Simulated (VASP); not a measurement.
# RbOsCl3: electronic free energy of the static lattice less the lowest against volume, fitted and tested on a withheld row

System: RbOsCl3, 1 Os, 1 Rb and 3 Cl in the cell, space group Pm-3m. It takes the structure of a Materials Project entry for RbPdCl3 (space group 221 there), with some of its atoms replaced by other elements, volume scaled by an estimate. From the study “RbOsCl3 with RPBE: from relaxation to properties”.

Method: RPBE, no spin polarisation; plane waves and PAW (Os, Rb_sv, Cl); invented cell (VASP 6.6.1). Settings shared by all rows: PAW datasets (Os, Rb_sv, Cl), PAW release PBE 64, 5×5×5 k-mesh, ENCUT 400 eV, ISMEAR -1, SIGMA 0.05 eV. The other levels ran on the cell relaxed with RPBE, and without spin-orbit coupling unless named. Spin-orbit coupling is left out, and with elements this heavy it would split and shift bands near the edges, and it can change the kind of a small gap. The k-sampling is coarse for a metal, so the Fermi level, pressures and the shape of the cell carry errors. Magnetism was not tested. All values are for a static lattice at zero temperature.

Each row is one run; the cell is scaled evenly and the fractional positions agree within 0.0002.

Results; the value marked ? is withheld:

```tsv
volume (Å³/atom)	electronic free energy of the static lattice less the lowest (meV/atom)
23.508	15.35
24.008	?
24.508	1.75
25.008	0.00
25.509	1.14
26.009	4.76
26.509	10.67
```

**Question.** What electronic free energy of the static lattice less the lowest should the row at volume = 24.008 Å³/atom hold? Fit a suitable law to the other rows.

**Law.** Energy against volume follows the Birch–Murnaghan form, which is a polynomial in the Eulerian strain: third order, a cubic in t = (V/25.008)^(−2/3) − 1. In symbols, E = c0 + c1 t + c2 t² + c3 t³, with electronic free energy of the static lattice less the lowest in meV/atom.

**Fit.** Least squares on 6 rows gives c0 = 0.005309, c1 = 19.3577, c2 = 8013.49 and c3 = 4383.24.

```tsv
volume (Å³/atom)	t	computed	fit	computed − fit
23.508	0.042099	15.35	15.350	0.000
24.508	0.013555	1.75	1.751	-0.001
25.008	0	0.00	0.005	-0.005
25.509	-0.013137	1.14	1.124	0.016
26.009	-0.025825	4.76	4.774	-0.014
26.509	-0.038114	10.67	10.666	0.004
```

The slope vanishes at t = -0.001209, so the minimum lies at V = 25.008 × (1 + t)^(−3/2) = 25.05 Å³/atom. There B = V d²E/dV² = (4/9)(1 + t)² (d²E/dt²) / V = 45.4 GPa.

**Prediction.** At volume = 24.008 Å³/atom, t = 0.027579, so the law predicts 6.726 meV/atom. The computed value is 6.74 meV/atom, 0.014 above the prediction. The row lies between fitted rows, so this is an interpolation. The miss is 1.5 times the rms residual of the fit, 0.009.

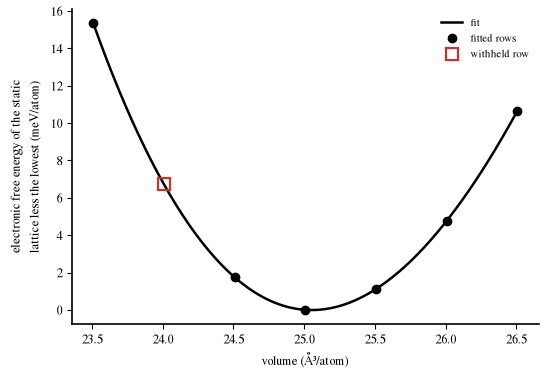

The rows, the fitted law and the withheld row.

Wall times in the study that this comes from, which may hold more runs than are used here (VASP, SCF, RPBE, RbOsCl3, 5 atoms, k-mesh 5×5×5, cutoff 400 eV): 6 runs, 8.4 to 14 s each, on 2 MPI ranks of Intel Xeon Platinum 8488C (Sapphire Rapids), shared host.

[Lines on the potential files, build, host, timing and source positions are cut from VASP's logs without a mark.]

[Logs are printed without paths, hosts, clocks, repeated set-up lines and the standing remarks that a program may print on its own settings, such as how far it seeks lower states.]

[Hosts, paths, dates, database ids (printed as entryN), source tags and the programs' standing remarks are cut or masked in the printed files.]

[A measured line is paired with the nearest computed mode of its activity, which favours agreement.]

[In band tables of VASP the shares of atoms and orbitals are scaled to a sum of 1 inside the atoms' spheres.]
